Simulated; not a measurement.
# B2+ (quartet): trial inputs and their diagnosis at distance B1–B2 = 1.628 Å

3 inputs are run for B2+ (quartet) as typed; the log has to tell whether the result can be used and what must change.

Program: an electronic-structure code, Gaussian basis. Level of theory: the settings change from run to run. These are calculated values, not measurements.

29 further runs of the same task are left out: 8 for a known fault of the program, 15 that didn't finish, 6 set aside as unsound or not needed. Runs told in other sessions of the task aren't counted.

## Step 1: The geometry

The geometry derives from a PBE0/def2-TZVP stationary point (not a proven minimum). One bond is set to the value named and the two fragments are kept rigid.

2 atoms, charge 1, spin multiplicity 4.

Atoms are counted from 1 here; the program's logs count them from 0.

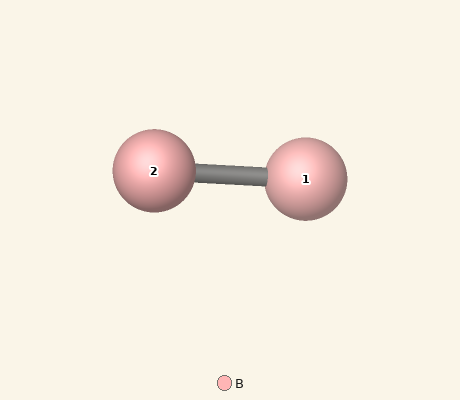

The structure; boron pink; atoms are numbered from 1 in the order of the file.

## Step 2: Try 1

in.yaml

```yaml
crystal:
  periodic: [false, false, false]
  atoms:
    - {symbol: B, position_ang: [0.000000, 0.000000, 0.000000]}
    - {symbol: B, position_ang: [0.000000, 0.000000, 1.628200]}
basis:
  gaussian: {orbitals: def2-mTZVP}
total_charge: 1
magnetization: {spin_polarized: false, initial_magnetization: 3}
hamiltonian: {xc: {name: r2SCAN}}
correlation: {method: sc_nevpt2, electrons: all, diis_vectors: 4}
scf: {lower_state_search: off}
```

On the command line:

```sh
$ dft run in.yaml --threads 1 --pin off --events-out ev --progress --plain --max-ram 2393MiB
```

Log:

```text
Error: "diis_vectors" apply only to coupled cluster; leave them out
```

It took 0.03 s on 1 thread of Arm Neoverse V1, shared host.

Diagnosis: The run was refused. It says: «"diis_vectors" apply only to coupled cluster».

## Step 3: Try 2

in.yaml

```yaml
crystal:
  periodic: [false, false, false]
  atoms:
    - {symbol: B, position_ang: [0.000000, 0.000000, 0.000000]}
    - {symbol: B, position_ang: [0.000000, 0.000000, 1.628200]}
basis:
  gaussian: {orbitals: "6-31G*"}
total_charge: 1
magnetization: {spin_polarized: false, initial_magnetization: 3}
correlation: {method: sc_nevpt2, electrons: all, active_space: {window: {electrons: 5, orbitals: 4}}}
output: {forces: true}
```

The command is unchanged.

Log:

```text
Functional definition: HF
  name "HF"
  cite "Fock, Z. Phys. 61, 126 (1930) doi:10.1007/BF01340294"
  parent pbe
  exchange = exact_x
  correlation = 0
282 factors; integrals over basis functions are off by at most 8.2e-4 eV
mean field evaluation 1: about -1326.7392 eV, gradient 5.7e0 eV
mean field evaluation 2: about -1326.7462 eV, gradient 5.7e0 eV
mean field evaluation 4: about -1326.9386 eV, gradient 3.3e-1 eV
mean field evaluation 8: about -1326.9398 eV, gradient 4.1e-4 eV
mean field evaluation 16: about -1328.5363 eV, gradient 3.8e0 eV
mean field evaluation 32: about -1326.9398 eV, gradient 4.1e-4 eV
mean field evaluation 64: about -1328.7555 eV, gradient 6.3e-7 eV
mean field -1328.75551547 eV, -48.8308645307 hartree, gradient 6.3e-7 eV, S^2 3.750000; 9 other end points of the search recorded, 0 dependent functions left out
reference -1328.75551547 eV, -48.8308645307 hartree; 6, 3 occupied and 24, 27 virtual orbitals, 282 factors
state -1328.75551547 eV, -48.8308645307 hartree
state -1328.75551547 eV, -48.8308645307 hartree; corrected -1330.32757029 eV, -48.8886364797 hartree
the calculation of the forces begins
Error: an active orbital is full or empty, and SC-NEVPT2 has no forces then: leave it out of the active space
```

Run time: 0.39 s. Hardware: 1 thread of Arm Neoverse V1, shared host.

Diagnosis: The run stopped with an error. It says: «an active orbital is full or empty, and SC-NEVPT2 has no forces then: leave it out of the active space». Cure: drop the forces, or choose an active space whose orbitals are all partly filled.

## Step 4: Try 3

in.yaml

```yaml
crystal:
  periodic: [false, false, false]
  atoms:
    - {symbol: B, position_ang: [0.000000, 0.000000, 0.000000]}
    - {symbol: B, position_ang: [0.000000, 0.000000, 0.861643]}
basis:
  gaussian: {orbitals: def2-SVPD}
total_charge: 1
magnetization: {spin_polarized: false, initial_magnetization: 3}
correlation: {active_space: {window: {electrons: 5, orbitals: 5}}}
accuracy: high
```

Launched as before.

Log:

```text
Functional definition: HF
  name "HF"
  cite "Fock, Z. Phys. 61, 126 (1930) doi:10.1007/BF01340294"
  parent pbe
  exchange = exact_x
  correlation = 0
705 factors; integrals over basis functions are off by at most 3.1e-9 eV
mean field evaluation 1: about -1301.2297 eV, gradient 9.3e0 eV
mean field evaluation 2: about -1301.2425 eV, gradient 9.3e0 eV
mean field evaluation 4: about -1301.5291 eV, gradient 6.8e-1 eV
mean field evaluation 8: about -1301.5331 eV, gradient 1.0e-2 eV
mean field evaluation 16: about -1301.5329 eV, gradient 1.1e-5 eV
mean field evaluation 32: about -1301.6970 eV, gradient 1.5e-8 eV
mean field -1301.69696802 eV, -47.8364812528 hartree, gradient 1.5e-8 eV, S^2 3.750000; 5 other end points of the search recorded, 0 dependent functions left out
reference -1301.69696802 eV, -47.8364812528 hartree; 6, 3 occupied and 34, 37 virtual orbitals, 705 factors
state -1302.12842469 eV, -47.8523369929 hartree
Total energy: -1302.12842469 eV, -47.8523369929 hartree
```

Wall time 0.69 s (1 thread of Arm Neoverse V1, shared host).

**Diagnosis.** The run converged, which proves nothing about the input. The coordinates are scaled by the bohr-ångström factor. The shortest distance is 0.86 Å, against 1.63 Å in the geometry of step 1. Its energy belongs to another geometry. To mend it, restore the coordinates in ångström.

## Step 5: Summary

| try | level | ended | cause | time |
| --- | --- | --- | --- | --- |
| 1 | 'sc_nevpt2'/def2-mTZVP | refused | "diis_vectors" apply only to coupled cluster | 0.03 s |
| 2 | NEVPT2(5,4)/6-31G* | stopped by an error | an active orbital is full or empty, and SC-NEVPT2 has no forces then: leave it out of the active space | 0.39 s |
| 3 | CASSCF(5,5)/def2-SVPD | converged | the coordinates are scaled by the bohr-ångström factor | 0.69 s |

1 refused, 1 stopped by an error, 1 converged. The input that converges on a wrong geometry or spin is the dangerous one: no error points at it, so geometry and ⟨S²⟩ have to be checked.
